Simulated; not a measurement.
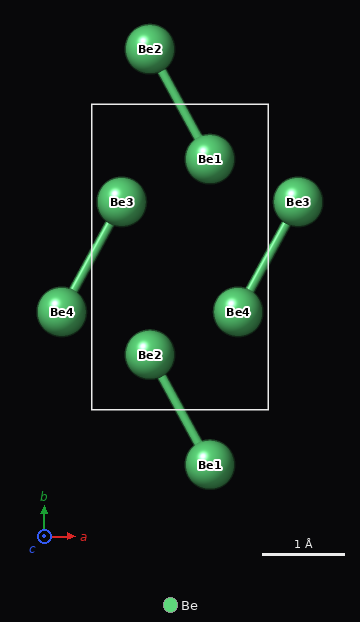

Fig. 1: The structure (ball-and-stick view of the cell of the calculation, along the c axis; atoms are numbered from 1 in the order of the input).

## Single-point calculation of Be

Be (4 atoms in the cell), computed with DFT PBE, scalar-relativistic, plane waves, PAW; levels and slopes on a dense k mesh at the converged density, no spin polarisation.

The structure derives from an entry of the Crystallography Open Database. Figures and captions count atoms from 1; the log counts them from 0 in places.

## Log
```
Engine: dft, aarch64-unknown-linux-gnu
Pseudopotentials: kind: paw
Pseudopotential: Be, paw, valence charge 2, recommended cutoff 420 eV (normal), Be.paw
Functional definition: PBE
  parameter kappa = 0.804
  parameter beta = 0.06672455060314922
  exchange = pbe_x(kappa = kappa, mu = beta*pi^2/3)
  correlation = pbe_c(beta = beta)
Crystal: 4 atoms, lattice volume = 27.809 Å³
Basis set: ecut = 420 eV, 561 PW (Γ), exchange–correlation on 30×54×48 points (8 copies of the dense FFT grid, shifted against one another)
Bands: 8, of which v1, the nominal top of the filled ones, is band 4 counted from 1 (3 counted from 0)
Symmetry: 4 space group operations
Space group: P21212 (ITA 18), of the structure as read, at distance tolerance 3.0e-5 Å
k-points: 420 of 2160 (time reversal used)
Non-local potential: Be, projectors of the file, l = 0: 2, l = 1: 2, l = 2: 1
PAW form: soft (Blöchl's): semilocal exchange-correlation on the pseudo side does not see the compensation charge
PAW one-centre angular grid: Be, 110 points (default); XC on 64 Gauss nodes
Initial density: superposition of atomic densities (neutral atoms: chi_scale 0, normalization atom), corrected by the library's trained network
Initial wavefunctions: pseudopotential atomic-orbital guess
Functional: x = pbe(κ = 0.804, μ = 0.2195149727645171), c = pbe(β = 0.06672455060314922)
SCF iter   1: F=—  HF=-365.758589 eV  |F-HF|=—  |Δ(HF+E_count)|=         —  Δρ=5.24e-3  dr2=5.12e-3  ethr=1.77e-3  ⟨swp⟩=5.5  Hψ=26823  notcnv=0
preconditioner: auto → none  [metal: Δε(μ)=0.015 eV  Ē_g=9.841 eV  σ=0.050 eV  W_gap=0.17  n_scr=4 (ndim 8)  ℏωp=19.9 eV  f_vac=0.000  D(μ)=0.73/eV (n_scr^D=4)  sad-step TF]
SCF iter   2: F=—  HF=-365.757852 eV  |F-HF|=—  |Δ(HF+E_count)|=   7.37e-4  Δρ=3.15e-3  dr2=1.83e-3  ethr=6.40e-5  ⟨swp⟩=1.0  Hψ=6720  notcnv=0
SCF iter   3: F=—  HF=-365.757387 eV  |F-HF|=—  |Δ(HF+E_count)|=   4.65e-4  Δρ=3.68e-4  dr2=6.15e-5  ethr=2.29e-5  ⟨swp⟩=1.0  Hψ=3356  notcnv=0
SCF iter   4: F=—  HF=-365.757373 eV  |F-HF|=—  |Δ(HF+E_count)|=   1.45e-5  Δρ=9.86e-5  dr2=2.37e-6  ethr=7.68e-7  ⟨swp⟩=2.3  Hψ=4730  notcnv=0
SCF iter   5: F=—  HF=-365.757369 eV  |F-HF|=—  |Δ(HF+E_count)|=   3.43e-6  Δρ=2.63e-5  dr2=2.91e-7  ethr=2.97e-8  ⟨swp⟩=2.1  Hψ=4908  notcnv=0
SCF iter   6: F=—  HF=-365.757369 eV  |F-HF|=—  |Δ(HF+E_count)|=   4.04e-7  Δρ=7.48e-6  dr2=1.76e-8  ethr=3.64e-9  ⟨swp⟩=2.4  Hψ=4769  notcnv=0
SCF iter   7: F=—  HF=-365.757369 eV  |F-HF|=—  |Δ(HF+E_count)|=   5.91e-9  Δρ=1.38e-6  dr2=5.31e-10  ethr=2.20e-10  ⟨swp⟩=1.8  Hψ=4454  notcnv=0
SCF iter   8: F=-365.757369 eV  HF=-365.757369 eV  |F-HF|=4.55e-13  |Δ(HF+E_count)|=  1.56e-10  Δρ=4.87e-8  dr2=5.65e-13  ethr=1.00e-12  ⟨swp⟩=3.9  Hψ=14421  notcnv=0
SCF 1 converged in 8 iterations: F = -365.757369 eV  dr2 = 5.65e-13
  greatest PAW one-centre occupation: 0.460 electrons in one spin orbital (limit 2), on the Be atom at site 3 (counted from 0), in its partial waves of l = 0
```

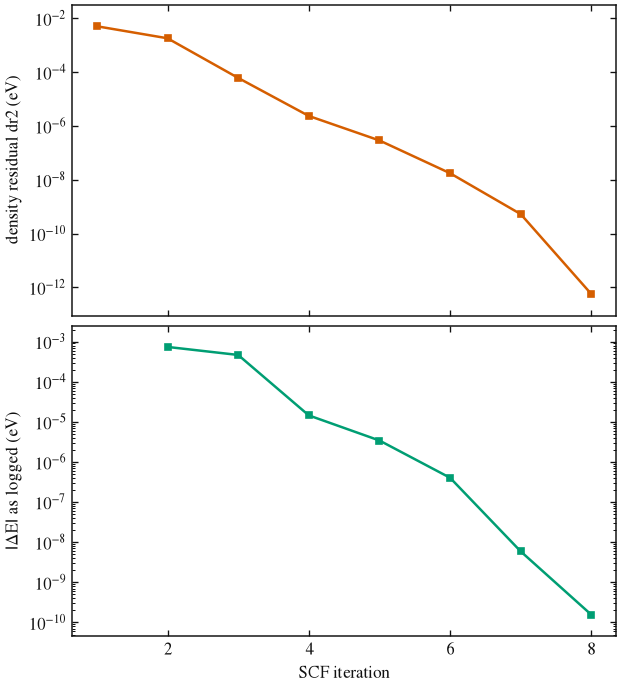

Fig. 2: Convergence of the self-consistent field: density residual dr2 and size of the energy change against the SCF iteration. The residual falls at every step.

```
NSCF: frozen V_eff on 1134 k-points
SCF converged after 8 iterations
Free energy (F): -365.757369 eV
Harris-Foulkes:  -365.757369 eV  (|F-HF|=4.55e-13)
Internal energy: -365.756461 eV  (E = F + TS)
E sigma→0 (E₀):  -365.756915 eV
Entropy (-TS):   -0.000908 eV (-0.227 meV/atom)
Fermi energy:    8.745013 eV
--- Per-component energies (eV) ---
  E_band       = 29.952203
  E_kinetic    = 97.878244
  E_local      = -5.617353  (includes V_loc(G=0)·N_el)
  E_nonlocal   = 23.908806
  E_hartree    = 4.621838
  E_xc         = -83.061655
  E_vxc        = -88.143458  (∫ρ·V_xc dr)
  E_paw        = -240.067784  (= ΣΔE_a)
  E_vpaw       = -7.317711  (= ΣTr[D̂ρ^β])
  E_aug_tail   = -0.000003  (compensation charges beyond the density's cutoff)
  E_ewald      = -163.418554
  E_smearing   = -0.000908  (= −TS)
  E_closure    = -0.000000  (closes the sum)
  Σ components = -365.757369   (vs F -365.757369, Δ=0.00e0)
--- Forces (eV/Å), atoms counted from 1 ---
  atom   1  Be     3.94058012    -5.67893638     3.16242085
  atom   2  Be    -3.94058012     5.67893638     3.16242085
  atom   3  Be     3.94058012     5.67893638    -3.16242085
  atom   4  Be    -3.94058012    -5.67893638    -3.16242085
  max |Σ_I F_I| component: 8.88e-16 eV/Å
--- Stress (GPa, compression-positive) ---
       61.970786       0.000000      -0.000000
        0.000000      93.171488      -0.000000
       -0.000000      -0.000000      33.265702
  P = ⅓ Tr σ = 62.8027 GPa (628.027 kbar)
--- Band table (eV; the first three rows and the last of 420) ---
  k-point 0: bands = ["-2.6612", "3.1630", "4.6747", "7.2197", "10.1048", "13.3135", "13.3496", "17.5302"]
  k-point 1: bands = ["-2.6012", "3.2318", "4.2943", "7.2642", "10.4687", "12.9341", "13.0057", "18.2468"]
  k-point 2: bands = ["-2.4222", "3.4114", "3.4524", "7.3968", "10.6307", "12.2969", "12.9050", "19.4786"]
  k-point 419: bands = ["4.3775", "4.3775", "5.0431", "5.0431", "11.3241", "11.3241", "11.6361", "11.6361"]
--- Fermi surface from the table of eigenstates, both spin states counted (twice the sheets' area in a run without spin) ---
  How far the three rows differ hints at the mesh's error and does not bound it.
  reading                E - E_F (eV)   area (Å⁻²)  resistivity times mean free path along x, y, z (Ω·m²), under one mean free path over the surface
  by tetrahedra               -0.0509       30.519  1.5733e-15  5.7236e-16  1.6337e-15
  by the states' slopes       -0.0512       34.325  1.4152e-15  4.9157e-16  1.5939e-15
  on every second point       -0.0683       23.645  1.8301e-15  8.0159e-16  1.8998e-15
```

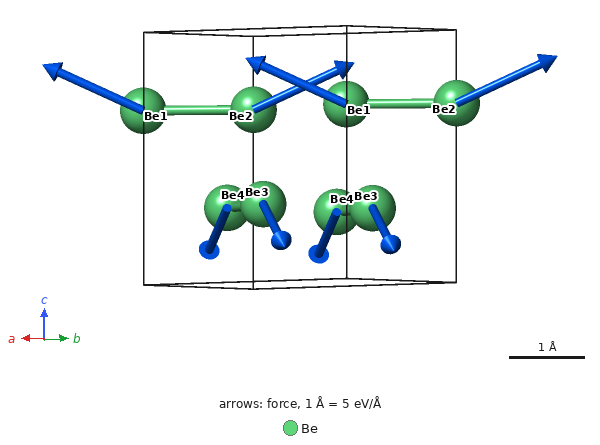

Fig. 3: Forces on the atoms as blue arrows (ball-and-stick view of the cell of the calculation, seen at an oblique angle; atoms are numbered from 1 in the order of the input). The largest act on all 4 Be atoms (7.60 eV/Å). The geometry is not a stationary point of this energy.

The run was set up as follows.

## Input
```yaml
crystal:
  lattice:
    - [2.168, 0.0, 0.0]
    - [0.0, 3.755, 0.0]
    - [0.0, 0.0, 3.416]
  atoms:
    - { symbol: Be, position: [0.67, 0.82, 0.7] }
    - { symbol: Be, position: [0.33, 0.18, 0.7] }
    - { symbol: Be, position: [0.17, 0.68, 0.3] }
    - { symbol: Be, position: [0.83, 0.32, 0.3] }
basis:
  ecutwfc: 420
kpoints:
  mp_grid: { grid: [18, 10, 12] }
hamiltonian:
  xc: pbe
scf:
  occupations: { method: gaussian, width: 0.05 }
output:
  forces: true
  eigenvalues: true
  eigenstates:
    nscf_kmesh: { grid: [26, 16, 16] }
    top_band: c6
    de_dk: true
    localisation: false
  stress: true
checkpoint:
  write: ck
  compress: false
  write_wavefunctions: false
  write_every: 100000
```

Launch command:
```bash
dft run input.yaml --threads 1 --pin off --max-ram 3072MiB --backend cpu --events-out ev --progress --plain --runs-dir out
```

## Key numbers

| quantity | value |
| --- | --- |
| outcome | converged |
| space group (tolerance 0.01 Å) | P2₁2₁2 (18) |
| electrons treated | 8 |
| free energy | −365.7574 eV |
| Fermi energy | 8.745 eV |
| pressure | 62.80 GPa |
| largest force (length of the vector) | 7.601 eV/Å |
| hardware | 1 thread of Arm Neoverse V2, 24 GiB of memory available, shared host |
| wall time | 28 s |
| peak memory | 0.42 GiB |
